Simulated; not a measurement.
# Direct or indirect: AlAs (F-43m)

```
As Al
1.0
     0.00000    2.83040    2.83040
     2.83040    0.00000    2.83040
     2.83040    2.83040    0.00000
As Al
1 1
Direct
  0.75000 0.75000 0.75000
  0.00000 0.00000 0.00000
```

Method: PBE, independent particles, without spin-orbit coupling, line width 0.2 eV (Gaussian). The band structure gives a fundamental gap of 1.44 eV. The spectrum of vertical transitions near the edge:

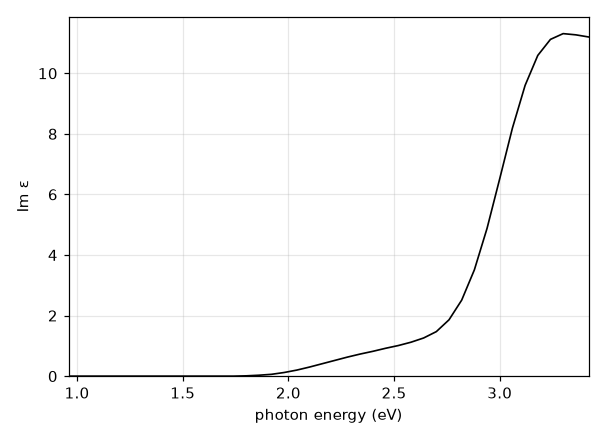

(1) Is the gap direct or indirect, and about where do vertical transitions set in?

## Answers

(1) Indirect, by the band path, whose least direct gap is 2.05 eV. The curves fit this: they stay near zero above 1.44 eV and rise only from about 2.1 eV, though a forbidden direct transition would look alike. Lines are broadened by 0.2 eV, which spreads the edge, and phonons, which would give weak absorption from the fundamental gap up, are left out.

Run times and hardware (PBE, AlAs, 2 atoms, k-mesh 7×7×7, cutoff 420 eV), all on 4 threads of Intel Xeon Platinum 8375C at 2.90GHz (Ice Lake), shared host:

| run | dense mesh | wall time |
| --- | --- | --- |
| SCF and bands | – | 0.74 s |
| SCF and optical response | 12×12×12 | 6 s |

[Logs are printed without paths, hosts, clocks, repeated set-up lines and the standing remarks that a program may print on its own settings, such as how far it seeks lower states.]
